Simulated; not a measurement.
# GeH (doublet): one geometry, many settings at distance Ge1–H2 = 1.601 Å

What do other methods and options give for GeH (doublet) at this geometry, and how long do they take?

Method: the settings change from run to run; program: unnamed code, Gaussian basis.

19 further runs of the same task are left out: 13 that didn't finish, 6 set aside as unsound or not needed.

### Step 1. What is computed

The geometry derives from a PBE0/def2-TZVP stationary point (not a proven minimum). One bond is set to the value named and the two fragments are kept rigid. No spin-orbit coupling is included. The filled d shell of Ge may be among the frozen orbitals whatever the setting's name suggests; the logs give the count.

2 atoms, charge 0, spin multiplicity 2.

Atoms are counted from 1 here; the program's logs count them from 0.

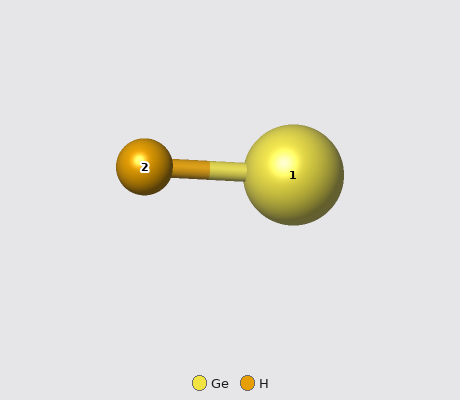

The geometry (germanium yellow, hydrogen amber); atoms are numbered from 1 in the order of the file.

As a file:

```
Ge    0.0000    0.0000    0.0000
H     0.0000    0.0000    1.6012
```

### Step 2. CASCI(1,2)/def2-SVPD

File in.yaml:

```yaml
crystal:
  periodic: [false, false, false]
  atoms:
    - {symbol: Ge, position_ang: [0.000000, 0.000000, 0.000000]}
    - {symbol: H, position_ang: [0.000000, 0.000000, 1.601240]}
basis:
  gaussian: {orbitals: def2-SVPD, point_charges: [{charge: 1.00, position_ang: [3.799, 0.331, -0.627]}]}
magnetization: {spin_polarized: false, initial_magnetization: 1}
correlation: {active_space: {window: {electrons: 1, orbitals: 2}, fixed_orbitals: true}}
scf: {lower_state_search: off}
output: {forces: true}
```

Run with:

```bash
$ dft run in.yaml --threads 1 --pin off --events-out ev --progress --plain --max-ram 2393MiB
```

Standard output:

```text
Functional definition: HF
  name "HF"
  cite "Fock, Z. Phys. 61, 126 (1930) doi:10.1007/BF01340294"
  parent pbe
  exchange = exact_x
  correlation = 0
these checks for a lower state are left out or cut short: starts, cluster_reference, orbital_swaps, neighbouring_geometries, increment
445 factors; integrals over basis functions are off by at most 1.3e-3 eV
mean field evaluation 1: about -56480.8245 eV, gradient 6.1e0 eV
mean field evaluation 2: about -56480.8272 eV, gradient 6.1e0 eV
mean field evaluation 4: about -56481.0903 eV, gradient 1.1e0 eV
mean field evaluation 8: about -56481.0932 eV, gradient 1.7e-3 eV
mean field -56481.09324488 eV, -2075.6418924892 hartree, gradient 8.5e-6 eV, S^2 0.750000; 0 other end points of the search recorded, 0 dependent functions left out
reference -56481.09324488 eV, -2075.6418924892 hartree; 17, 16 occupied and 29, 30 virtual orbitals, 445 factors
state -56481.09324488 eV, -2075.6418924892 hartree
the calculation of the forces begins
Total energy: -56481.09324488 eV, -2075.6418924892 hartree
Atom 0 at     0.000000     0.000000     0.000000 Å, force     0.488310     0.042546     0.321261 eV/Å
Atom 1 at     0.000000     0.000000     1.601240 Å, force    -0.051874    -0.004520    -0.371427 eV/Å
Dipole moment:    -0.468641    -0.040832     0.103900 e Å
Checks for a lower state left out: starts, cluster_reference, orbital_swaps, neighbouring_geometries, increment
```

It took 0.54 s on 1 thread of Arm Neoverse V2, shared host.

From the report: 2 determinants; active occupations 1.00, 0.00. With so small a space the active step adds no correlation: the energy is the mean field's.

### Step 3. HF/6-31G*

File in.yaml:

```yaml
crystal:
  periodic: [false, false, false]
  atoms:
    - {symbol: Ge, position_ang: [0.000000, 0.000000, 0.000000]}
    - {symbol: H, position_ang: [0.000000, 0.000000, 1.601240]}
basis:
  gaussian: {orbitals: "6-31G*"}
magnetization: {spin_polarized: false, initial_magnetization: 1}
hamiltonian: {xc: hf}
output: {forces: true, orbitals: {seedname: orbitals}}
```

Same command.

Standard output:

```text
Functional definition: HF
  name "HF"
  cite "Fock, Z. Phys. 61, 126 (1930) doi:10.1007/BF01340294"
  parent pbe
  exchange = exact_x
  correlation = 0
342 factors; integrals over basis functions are off by at most 4.9e-4 eV
mean field evaluation 1: about -56479.7788 eV, gradient 5.3e0 eV
mean field evaluation 2: about -56479.7896 eV, gradient 5.4e0 eV
mean field evaluation 4: about -56480.0239 eV, gradient 1.1e0 eV
mean field evaluation 8: about -56480.0260 eV, gradient 4.6e-4 eV
mean field evaluation 16: about -56480.0098 eV, gradient 1.6e-1 eV
mean field -56480.02595440 eV, -2075.6026702876 hartree, gradient 1.0e-5 eV, S^2 0.750000; 0 other end points of the search recorded, 0 dependent functions left out
the calculation of the forces begins
reference -56480.02595440 eV, -2075.6026702876 hartree; 17, 16 occupied and 20, 21 virtual orbitals, 342 factors
Total energy: -56480.02595440 eV, -2075.6026702876 hartree
Atom 0 at     0.000000     0.000000     0.000000 Å, force     0.000000    -0.000000     0.079898 eV/Å
Atom 1 at     0.000000     0.000000     1.601240 Å, force    -0.000000     0.000000    -0.079898 eV/Å
Dipole moment:    -0.000000    -0.000000     0.050606 e Å
```

Wall time 0.39 s (1 thread of Arm Neoverse V2, shared host).

### Step 4. MRCISD+Q(relaxed)(5,4)/STO-3G

File in.yaml:

```yaml
crystal:
  periodic: [false, false, false]
  atoms:
    - {symbol: Ge, position_ang: [0.000000, 0.000000, 0.000000]}
    - {symbol: H, position_ang: [0.000000, 0.000000, 1.601240]}
basis:
  gaussian: {orbitals: STO-3G}
magnetization: {spin_polarized: false, initial_magnetization: 1}
correlation: {method: fic_mrcisd_q_relaxed, electrons: outside_noble_gas, active_space: {window: {electrons: 5, orbitals: 4}}}
```

Same command.

Standard output, cut to the lines that bear on the results:

```text
Functional definition: HF
  name "HF"
  cite "Fock, Z. Phys. 61, 126 (1930) doi:10.1007/BF01340294"
  parent pbe
[...]
184 factors; integrals over basis functions are off by at most 9.4e-6 eV
[...]
mean field -55843.73818411 eV, -2052.2195260209 hartree, gradient 1.6e-6 eV, S^2 0.750000; 2 other end points of the search recorded, 0 dependent functions left out
reference -55843.73818411 eV, -2052.2195260209 hartree; 17, 16 occupied and 2, 3 virtual orbitals, 184 factors
state -55844.31538704 eV, -2052.2407378372 hartree
contracted CI cycle   1: correlation -0.00000000 eV, -0.0000000000 hartree, residual 2.51e0 eV
contracted CI cycle   2: correlation -0.34637724 eV, -0.0127291289 hartree, residual 4.50e-1 eV
contracted CI cycle   3: correlation -0.35541109 eV, -0.0130611165 hartree, residual 2.09e-1 eV
contracted CI cycle   4: correlation -0.35723953 eV, -0.0131283105 hartree, residual 1.00e-1 eV
[...]
contracted CI cycle   1: correlation 0.00000000 eV, 0.0000000000 hartree, residual 4.09e0 eV
contracted CI cycle   2: correlation -0.55281887 eV, -0.0203157187 hartree, residual 6.21e-1 eV
contracted CI cycle   3: correlation -0.56847299 eV, -0.0208909972 hartree, residual 1.49e-1 eV
contracted CI cycle   4: correlation -0.56915649 eV, -0.0209161152 hartree, residual 6.62e-2 eV
contracted CI cycle   5: correlation -0.56930259 eV, -0.0209214842 hartree, residual 1.39e-2 eV
contracted CI cycle   6: correlation -0.56931007 eV, -0.0209217593 hartree, residual 4.25e-3 eV
contracted CI cycle   7: correlation -0.56931076 eV, -0.0209217846 hartree, residual 8.89e-4 eV
state -55844.10356666 eV, -2052.2329535819 hartree; corrected -55844.68461141 eV, -2052.2543065824 hartree
state -55844.10356666 eV, -2052.2329535819 hartree; corrected -55844.68461141 eV, -2052.2543065824 hartree
WARN: the results are in doubt because another end's mean lies 0.212 eV lower, and its corrected mean 0.004 eV higher
Total energy: -55844.68461141 eV, -2052.2543065824 hartree
In doubt: another end's mean lies 0.212 eV lower, and its corrected mean 0.004 eV higher
```

It took 0.51 s on 1 thread of Arm Neoverse V2, shared host.

From the report: 6 determinants; active occupations 2.00, 1.96, 1.00, 0.05. Mind the lines of doubt at the end of the log.

### Step 5. NEVPT2(1,2)/6-31G*

File in.yaml:

```yaml
crystal:
  periodic: [false, false, false]
  atoms:
    - {symbol: Ge, position_ang: [0.000000, 0.000000, 0.000000]}
    - {symbol: H, position_ang: [0.000000, 0.000000, 1.601240]}
basis:
  gaussian: {orbitals: "6-31G*"}
magnetization: {spin_polarized: false, initial_magnetization: 1}
correlation: {method: sc_nevpt2, electrons: outside_noble_gas, active_space: {window: {electrons: 1, orbitals: 2}}}
scf: {lower_state_search: full}
```

The command is unchanged.

Standard output, cut to the lines that bear on the results:

```text
Functional definition: HF
  name "HF"
  cite "Fock, Z. Phys. 61, 126 (1930) doi:10.1007/BF01340294"
  parent pbe
[...]
342 factors; integrals over basis functions are off by at most 4.9e-4 eV
[...]
mean field -56480.02595440 eV, -2075.6026702876 hartree, gradient 1.9e-6 eV, S^2 0.750000; 6 other end points of the search recorded, 0 dependent functions left out
reference -56480.02595440 eV, -2075.6026702876 hartree; 17, 16 occupied and 20, 21 virtual orbitals, 342 factors
state -56480.02595440 eV, -2075.6026702876 hartree
state -56480.02595440 eV, -2075.6026702876 hartree; corrected -56481.57934466 eV, -2075.6597563267 hartree
WARN: 1 active orbitals are nearly empty or full. The corrections depend on them more than the energy does, and are more stable in an active space without them
Total energy: -56481.57934466 eV, -2075.6597563267 hartree
```

Run time: 0.81 s. Hardware: 1 thread of Arm Neoverse V2, shared host.

From the report: 1 determinant; active occupations 1.00, 0.00. The report marks this result as in doubt.

### Step 6. CCSDT(Q) on UHF/pcseg-2

File in.yaml:

```yaml
crystal:
  periodic: [false, false, false]
  atoms:
    - {symbol: Ge, position_ang: [0.000000, 0.000000, 0.000000]}
    - {symbol: H, position_ang: [0.000000, 0.000000, 1.601240]}
basis:
  gaussian: {orbitals: pcseg-2}
magnetization: {spin_polarized: true, initial_magnetization: 1}
correlation: {method: ccsdt_q, electrons: outside_noble_gas}
```

Launched as before.

Standard output, cut to the lines that bear on the results:

```text
Functional definition: HF
  name "HF"
  cite "Fock, Z. Phys. 61, 126 (1930) doi:10.1007/BF01340294"
  parent pbe
[...]
613 factors; integrals over basis functions are off by at most 2.3e-7 eV
[...]
mean field -56488.26561428 eV, -2075.9054722031 hartree, gradient 5.6e-6 eV, S^2 0.764494; 7 other end points of the search recorded, 0 dependent functions left out
determinant -56488.26561428 eV, -2075.9054722031 hartree, with singles and doubles -56490.93257633 eV, -2076.0034812507 hartree
determinant -56486.00536950 eV, -2075.8224097396 hartree, with singles and doubles -56488.31255708 eV, -2075.9071973194 hartree
determinant -56485.98646922 eV, -2075.8217151671 hartree, with singles and doubles -56488.41787561 eV, -2075.9110677038 hartree
determinant -56484.77972645 eV, -2075.7773681881 hartree, with singles and doubles -56487.50997733 eV, -2075.8777030574 hartree
14 core orbitals not correlated: weight in the atoms' cores, before any rotation towards them, 1.000 or more for the frozen orbitals, at most 0.000 for the correlated occupied ones
reference -56488.26561428 eV, -2075.9054722031 hartree; 3, 2 occupied and 40, 41 virtual orbitals, 613 factors
second order -2.03610556 eV of doubles, -0.00000000 eV of singles
cycle   1  -2.41844249 eV  change   -3.8e-1 eV  update   6.0e-2
[...]
cycle  14  -2.68654904 eV  change    3.1e-7 eV  update   3.2e-7
perturbative correction -0.00157791 eV, -0.0000579873 hartree
Total energy: -56490.95374123 eV, -2076.0042590466 hartree
```

Wall time 11 s (1 thread of Arm Neoverse V2, shared host).

From the report: ⟨S²⟩ of the determinant 0.764 (pure doublet: 0.75); correlation -2.6881 eV; T1 0.015; largest double amplitude 0.07.

### Step 7. The runs in one table

 † marks a result that the program doubts.

| level | correlated | functions | energy (eV) | time |
| --- | --- | --- | --- | --- |
| CASCI(1,2)/def2-SVPD (beside a point charge) |  | 46 | -56481.0932 | 0.54 s |
| HF/6-31G* |  | 37 | -56480.0260 | 0.39 s |
| MRCISD+Q(relaxed)(5,4)/STO-3G † | outside noble gas | 19 | -55844.6846 | 0.51 s |
| NEVPT2(1,2)/6-31G* † | outside noble gas | 37 | -56481.5793 | 0.81 s |
| CCSDT(Q) on UHF/pcseg-2 | outside noble gas | 57 | -56490.9537 | 11 s |

### Step 8. Outcome

| quantity | value |
| --- | --- |
| runs | 5 |
| quickest | HF/6-31G*, 0.39 s |
| slowest | CCSDT(Q) on UHF/pcseg-2, 11 s |

What this shows: Total energies in different bases, with other cores or another treatment of relativity can't be set against each other. CCSDT(Q) on UHF/pcseg-2 took 27 times as long as HF/6-31G*; the jobs differ in more than the method.
